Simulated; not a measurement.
**Geometry relaxation, with input and output: Ni$_{2}$H (part 1 of 2)**

The run: geometry relaxation of Ni$_{2}$H (P-3m1, 3 atoms in the cell). Method and program: DFT LDA, scalar-relativistic, plane waves, PAW, no spin polarisation.

The structure derives from an entry of the Crystallography Open Database. Figures and captions count atoms from 1; the log counts them from 0 in places.

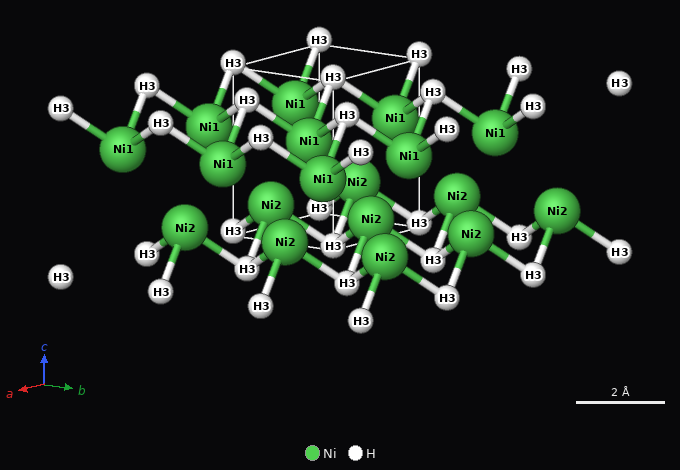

The structure as given in the input (ball-and-stick view of the cell of the calculation, repeated 3 × 3 × 1, seen at an oblique angle; atoms are numbered from 1 in the order of the input). An atom can appear more than once, as a periodic image. Near neighbours in the periodic cell (some may lie outside the picture): Ni has 3 H at 1.79 Å; H has 6 Ni at 1.79 Å.

The input:
```yaml
crystal:
  lattice:
    - [2.4854795281, 0.0, 0.0]
    - [-1.242739764, 2.152488412, 0.0]
    - [0.0, 0.0, 4.1228977894]
  atoms:
    - { symbol: Ni, position: [0.6666666667, 0.3333333333, 0.7680537661] }
    - { symbol: Ni, position: [0.3333333333, 0.6666666667, 0.2879520282] }
    - { symbol: H, position: [0.0, 0.0, 0.0279942057] }
basis:
  ecutwfc: 420
kpoints:
  mp_grid: { grid: [18, 18, 10] }
hamiltonian:
  xc: lda
scf:
  occupations: { method: gaussian, width: 0.1 }
output:
  forces: true
  stress: true
  eigenvalues: true
  write_density: true
  write_potential: true
  elf: true
  volumetric_format: npy
relax:
  adjacent_minimum: "off"
  f_tol: 0.005
  max_steps: 80
  cell: { stress_tol: 0.05 }
```

Hardware: 1 thread of Intel Xeon (Granite Rapids), 16 GiB of memory available, shared host.

Launched with:
```bash
dft run input.yaml --threads 1 --pin off --max-ram 3072MiB --backend cpu --events-out ev --progress --plain --runs-dir out
```

What the program printed:
```
Warning: the atoms were moved onto the symmetric positions of the space group found under crystal.symmetry.tolerance 1.0e-5 (fractional; no operation is sought that the atoms, as they stand in a round, miss by more than twice it, and no atom is moved by as much as it), and the run uses the moved positions. Before a round's move an operation carried an atom to 4.78e-5 Å from where it should land, the largest such distance. Atom 2 (counting from 0) moved farthest, by 2.39e-5 Å; the longest move in fractions of the cell, of whichever atom, is 0.57 of the tolerance, in 1 round. To run the atoms as typed, lower crystal.symmetry.tolerance until the operations that they miss are no longer found, or set crystal.symmetry.detect: false (a key that needs symmetry detection or time reversal refuses this as the deck is read). The positions used, in the order of the run's atom list: position: [0.6666666666666666, 0.3333333333333333, 0.76805086895]; position: [0.3333333333333333, 0.6666666666666666, 0.28794913105]; position: [0.0, 0.0, 0.028000000000000004]; The lattice was moved too: crystal.lattice keeps the space group found at crystal.symmetry.tolerance 1.0e-5 only nearly: the operation that it misses by the most changes a squared length by the fraction 8.70e-11. The run uses the lattice that is a stretch of the typed one, with no rotation, onto the one that keeps every operation to a double's rounding (on a very oblique basis the stretch itself rounds by more); the deck's lattice vector that moved farthest moved by 5.41e-11 Å. To run the lattice as typed, set crystal.symmetry.detect: false, as for the atoms. crystal.lattice made exact, in Å and degrees: [[2.48547952814575, -2.8867604556057988e-11, 0.0], [-1.242739764047875, 2.152488411974813, 0.0], [0.0, 0.0, 4.1228977894]]. Pasted over the deck's crystal.lattice, beside positions in fractional coordinates, it runs the same cell (given as lengths and angles, that cell in the form's own orientation, a rigid turn of the misfit's size from the one run here, for which a checkpoint.post_process_only pass over this run's state can be refused: where this run relaxes nothing, give such a pass this deck's own crystal.lattice, as typed; behind a relaxation, as crystal.lattice, the state's own cell, identity.cell in its checkpoint.json), and a matrix so pasted ends this notice, except on a very skew basis of the lattice, where the rounding of the pasted numbers themselves can read as a misfit: the cell is then moved again, and that move is told again. The lattice as run is in this notice's lattice.as_run_ang field (Run.prep()["deck_notices"] in Python, the deck_notice line of an events file, deck_notices of dft run --dry-run=json, or deck_notices in record.json in the deck's checkpoint.write directory).
Engine: dft, x86_64-unknown-linux-gnu
Pseudopotentials: kind: paw
Pseudopotential: Ni, paw, valence charge 18, recommended cutoff 420 eV (normal), Ni.paw
Pseudopotential: H, paw, valence charge 1, recommended cutoff 420 eV (normal), H.paw
Functional definition: SPW92
  exchange = slater_x
  correlation = pw_c
Crystal: 3 atoms, lattice volume = 22.057 Å³
Basis set: ecut = 420 eV, 403 PW (Γ)
Bands: 23, of which v1, the nominal top of the filled ones, is band 19 counted from 1 (18 counted from 0)
Symmetry: 12 space group operations
Space group: P-3m1 (ITA 164), of the structure as read, at distance tolerance 2.8e-5 Å
k-points: 330 of 3240
Non-local potential: Ni, projectors of the file, l = 0: 3, l = 1: 2, l = 2: 3, l = 3: 1
Non-local potential: H, projectors of the file, l = 0: 2, l = 1: 1
PAW form: soft (Blöchl's): semilocal exchange-correlation on the pseudo side does not see the compensation charge
PAW frozen core: Ni, regenerated for the run's functional, and the local potential with it (the file was generated under x = pbe(κ = 0.804, μ = 0.2195149727645171), c = pbe(β = 0.06672455060314922))
PAW one-centre angular grid: Ni, 590 points (default); XC on 64 Gauss nodes
PAW one-centre angular grid: H, 110 points (default); XC on 64 Gauss nodes
Initial density: superposition of atomic densities (neutral atoms: chi_scale 0, normalization atom), corrected by the library's trained network
Initial wavefunctions: pseudopotential atomic-orbital guess
Functional: x = slater, c = lda
SCF iter   1: F=—  HF=-11562.630654 eV  |F-HF|=—  |Δ(HF+E_count)|=         —  Δρ=2.74e-2  dr2=6.96e-2  ethr=1.77e-3  ⟨swp⟩=4.8  Hψ=27766  notcnv=0
preconditioner: auto → none  [metal: Δε(μ)=0.004 eV  Ē_g=9.700 eV  σ=0.100 eV  W_gap=0.02  n_scr=8 (ndim 8)  ℏωp=36.2 eV  f_vac=0.000  D(μ)=4.20/eV (n_scr^D=72)  sad-step TF]
SCF iter   2: F=—  HF=-11562.615717 eV  |F-HF|=—  |Δ(HF+E_count)|=   1.49e-2  Δρ=9.21e-3  dr2=8.28e-3  ethr=1.88e-4  ⟨swp⟩=3.0  Hψ=15612  notcnv=0  defer=93
SCF iter   3: F=—  HF=-11562.613662 eV  |F-HF|=—  |Δ(HF+E_count)|=   2.06e-3  Δρ=1.73e-3  dr2=4.35e-4  ethr=2.24e-5  ⟨swp⟩=2.5  Hψ=11291  notcnv=0  defer=93
SCF iter   4: F=—  HF=-11562.613534 eV  |F-HF|=—  |Δ(HF+E_count)|=   1.28e-4  Δρ=5.48e-4  dr2=1.72e-4  ethr=1.18e-6  ⟨swp⟩=2.0  Hψ=10963  notcnv=0  defer=93
SCF iter   5: F=—  HF=-11562.613481 eV  |F-HF|=—  |Δ(HF+E_count)|=   5.27e-5  Δρ=1.13e-4  dr2=1.66e-6  ethr=4.65e-7  ⟨swp⟩=2.0  Hψ=10575  notcnv=0  defer=93
SCF iter   6: F=—  HF=-11562.613480 eV  |F-HF|=—  |Δ(HF+E_count)|=   1.16e-6  Δρ=5.61e-5  dr2=1.74e-7  ethr=4.48e-9  ⟨swp⟩=2.3  Hψ=11991  notcnv=0  defer=93
SCF iter   7: F=-11562.613480 eV  HF=-11562.613480 eV  |F-HF|=1.60e-9  |Δ(HF+E_count)|=   7.08e-8  Δρ=4.24e-6  dr2=1.60e-9  ethr=2.70e-10  ⟨swp⟩=9.9  Hψ=53188  notcnv=0
SCF 1 converged in 7 iterations: F = -11562.613480 eV  dr2 = 1.60e-9
  greatest PAW one-centre occupation: 1.002 electrons in one spin orbital (limit 2), on the Ni atom at site 1 (counted from 0), in its partial waves of l = 1
relax step   1: F+E_penalty+E_count = -11562.61348015 eV  Δ(F+E_penalty+E_count) = +0.000e0 eV  max|allowed force component| = 3.027e-2 eV/Å  Δτ_max = 0.0000 Å  P = -0.148 GPa  Ω = 22.057 Å³  (7 SCF iters, dr2 threshold 1.00e-7 eV, accepted)
Crystal: 3 atoms, lattice volume = 22.050 Å³
Initial density: handed on by an earlier stage of this run
Initial wavefunctions: those handed on with the density
iter 1 solved again at ethr=3.23e-8 eV; its pass at ethr=3.10e-3 eV (dr2=1.20e-5 eV) is discarded
SCF iter   1: F=—  HF=-11562.613533 eV  |F-HF|=—  |Δ(HF+E_count)|=         —  Δρ=1.47e-4  dr2=1.15e-5  ethr=3.23e-8  ⟨swp⟩=2.2  Hψ=33820  notcnv=0
preconditioner: auto → none  [metal: Δε(μ)=0.006 eV  Ē_g=9.743 eV  σ=0.100 eV  W_gap=0.03  n_scr=8 (ndim 8)  ℏωp=36.2 eV  f_vac=0.000  D(μ)=4.07/eV (n_scr^D=66)]
SCF iter   2: F=—  HF=-11562.613530 eV  |F-HF|=—  |Δ(HF+E_count)|=   3.22e-6  Δρ=6.66e-5  dr2=1.12e-6  ethr=3.11e-8  ⟨swp⟩=2.0  Hψ=10911  notcnv=0
iter 3 did not close the SCF: its close was put off for the readings that it lacked (scf_convergence_deferred on its scf_iter line)
SCF iter   3: F=-11562.613529 eV  HF=-11562.613529 eV  |F-HF|=3.77e-8  |Δ(HF+E_count)|=   3.16e-7  Δρ=2.68e-5  dr2=6.51e-8  ethr=3.03e-9  ⟨swp⟩=2.0  Hψ=10612  notcnv=0
iter 4 did not close the SCF: its close was put off for the readings that it lacked (scf_convergence_deferred on its scf_iter line)
SCF iter   4: F=-11562.613529 eV  HF=-11562.613529 eV  |F-HF|=3.07e-9  |Δ(HF+E_count)|=   1.91e-8  Δρ=7.06e-6  dr2=4.36e-9  ethr=1.76e-10  ⟨swp⟩=2.1  Hψ=10459  notcnv=0
iter 5 did not close the SCF: its close was put off for the readings that it lacked (scf_convergence_deferred on its scf_iter line)
SCF iter   5: F=-11562.613529 eV  HF=-11562.613529 eV  |F-HF|=5.46e-12  |Δ(HF+E_count)|=  7.82e-10  Δρ=9.60e-7  dr2=6.30e-11  ethr=1.18e-11  ⟨swp⟩=2.2  Hψ=11401  notcnv=0
SCF iter   6: F=-11562.613529 eV  HF=-11562.613529 eV  |F-HF|=3.64e-12  |Δ(HF+E_count)|=  1.82e-12  Δρ=2.45e-7  dr2=2.61e-12  ethr=1.00e-12  ⟨swp⟩=4.9  Hψ=36996  notcnv=0
SCF 2 converged in 6 iterations: F = -11562.613529 eV  dr2 = 2.61e-12
relax step   2: F+E_penalty+E_count = -11562.61352921 eV  Δ(F+E_penalty+E_count) = -4.907e-5 eV  max|allowed force component| = 1.954e-2 eV/Å  Δτ_max = 0.0006 Å  P = -0.065 GPa  Ω = 22.050 Å³  energy of the carried Pulay correction = +8.726e-6 eV  (6 SCF iters, dr2 threshold 2.32e-7 eV, accepted)
Crystal: 3 atoms, lattice volume = 22.051 Å³
iter 1 solved again at ethr=1.33e-7 eV; its pass at ethr=3.10e-3 eV (dr2=4.90e-5 eV) is discarded
SCF iter   1: F=—  HF=-11562.613572 eV  |F-HF|=—  |Δ(HF+E_count)|=         —  Δρ=2.87e-4  dr2=4.80e-5  ethr=1.33e-7  ⟨swp⟩=2.2  Hψ=34395  notcnv=0
preconditioner: auto → none  [metal: Δε(μ)=0.005 eV  Ē_g=9.744 eV  σ=0.100 eV  W_gap=0.03  n_scr=8 (ndim 8)  ℏωp=36.2 eV  f_vac=0.000  D(μ)=4.06/eV (n_scr^D=66)]
SCF iter   2: F=—  HF=-11562.613558 eV  |F-HF|=—  |Δ(HF+E_count)|=   1.36e-5  Δρ=1.32e-4  dr2=4.99e-6  ethr=1.30e-7  ⟨swp⟩=2.0  Hψ=10944  notcnv=0
SCF iter   3: F=—  HF=-11562.613557 eV  |F-HF|=—  |Δ(HF+E_count)|=   1.47e-6  Δρ=5.27e-5  dr2=1.77e-7  ethr=1.35e-8  ⟨swp⟩=2.0  Hψ=10643  notcnv=0
iter 4 did not close the SCF: its close was put off for the readings that it lacked (scf_convergence_deferred on its scf_iter line)
SCF iter   4: F=-11562.613557 eV  HF=-11562.613557 eV  |F-HF|=7.55e-9  |Δ(HF+E_count)|=   4.91e-8  Δρ=1.06e-5  dr2=8.99e-9  ethr=4.78e-10  ⟨swp⟩=2.1  Hψ=11021  notcnv=0
iter 5 did not close the SCF: its close was put off for the readings that it lacked (scf_convergence_deferred on its scf_iter line)
SCF iter   5: F=-11562.613557 eV  HF=-11562.613557 eV  |F-HF|=2.18e-11  |Δ(HF+E_count)|=   1.26e-9  Δρ=1.58e-6  dr2=1.61e-10  ethr=2.43e-11  ⟨swp⟩=2.1  Hψ=11081  notcnv=0
SCF iter   6: F=-11562.613557 eV  HF=-11562.613557 eV  |F-HF|=9.09e-12  |Δ(HF+E_count)|=  5.46e-12  Δρ=4.49e-7  dr2=1.06e-11  ethr=1.00e-12  ⟨swp⟩=5.2  Hψ=39455  notcnv=0
SCF 3 converged in 6 iterations: F = -11562.613557 eV  dr2 = 1.06e-11
relax step   3: F+E_penalty+E_count = -11562.61355654 eV  Δ(F+E_penalty+E_count) = -2.733e-5 eV  max|allowed force component| = 2.470e-3 eV/Å  Δτ_max = 0.0012 Å  P = -0.059 GPa  Ω = 22.051 Å³  energy of the carried Pulay correction = +8.229e-6 eV  (6 SCF iters, accepted)
Crystal: 3 atoms, lattice volume = 22.042 Å³
iter 1 solved again at ethr=4.13e-9 eV; its pass at ethr=3.10e-3 eV (dr2=1.53e-6 eV) is discarded
SCF iter   1: F=—  HF=-11562.613569 eV  |F-HF|=—  |Δ(HF+E_count)|=         —  Δρ=8.20e-5  dr2=1.41e-6  ethr=4.13e-9  ⟨swp⟩=2.0  Hψ=35032  notcnv=0
preconditioner: auto → none  [metal: Δε(μ)=0.005 eV  Ē_g=9.748 eV  σ=0.100 eV  W_gap=0.03  n_scr=8 (ndim 8)  ℏωp=36.2 eV  f_vac=0.000  D(μ)=4.06/eV (n_scr^D=66)]
SCF iter   2: F=—  HF=-11562.613569 eV  |F-HF|=—  |Δ(HF+E_count)|=   3.41e-7  Δρ=1.60e-5  dr2=1.16e-7  ethr=3.80e-9  ⟨swp⟩=2.0  Hψ=10778  notcnv=0
iter 3 did not close the SCF: its close was put off for the readings that it lacked (scf_convergence_deferred on its scf_iter line)
SCF iter   3: F=-11562.613569 eV  HF=-11562.613569 eV  |F-HF|=6.61e-9  |Δ(HF+E_count)|=   4.06e-8  Δρ=8.43e-6  dr2=7.85e-9  ethr=3.13e-10  ⟨swp⟩=2.0  Hψ=10810  notcnv=0
iter 4 did not close the SCF: its close was put off for the readings that it lacked (scf_convergence_deferred on its scf_iter line)
SCF iter   4: F=-11562.613569 eV  HF=-11562.613569 eV  |F-HF|=2.29e-10  |Δ(HF+E_count)|=   3.82e-9  Δρ=1.79e-6  dr2=2.92e-10  ethr=2.12e-11  ⟨swp⟩=2.4  Hψ=11110  notcnv=0
iter 5 did not close the SCF: its close was put off for the readings that it lacked (scf_convergence_deferred on its scf_iter line)
SCF iter   5: F=-11562.613569 eV  HF=-11562.613569 eV  |F-HF|=1.82e-12  |Δ(HF+E_count)|=  8.19e-11  Δρ=4.64e-7  dr2=1.70e-11  ethr=1.00e-12  ⟨swp⟩=2.5  Hψ=12259  notcnv=0
SCF iter   6: F=-11562.613569 eV  HF=-11562.613569 eV  |F-HF|=5.46e-12  |Δ(HF+E_count)|=  5.46e-12  Δρ=3.92e-8  dr2=1.24e-13  ethr=1.00e-12  ⟨swp⟩=4.5  Hψ=35608  notcnv=0
SCF 4 converged in 6 iterations: F = -11562.613569 eV  dr2 = 1.24e-13
relax step   4: F+E_penalty+E_count = -11562.61356855 eV  Δ(F+E_penalty+E_count) = -1.201e-5 eV  max|allowed force component| = 5.881e-4 eV/Å  Δτ_max = 0.0002 Å  P = +0.040 GPa  Ω = 22.042 Å³  energy of the carried Pulay correction = +1.944e-5 eV  (6 SCF iters, accepted)
Crystal: 3 atoms, lattice volume = 22.045 Å³
iter 1 solved again at ethr=4.12e-10 eV; its pass at ethr=3.10e-3 eV (dr2=1.53e-7 eV) is discarded
```
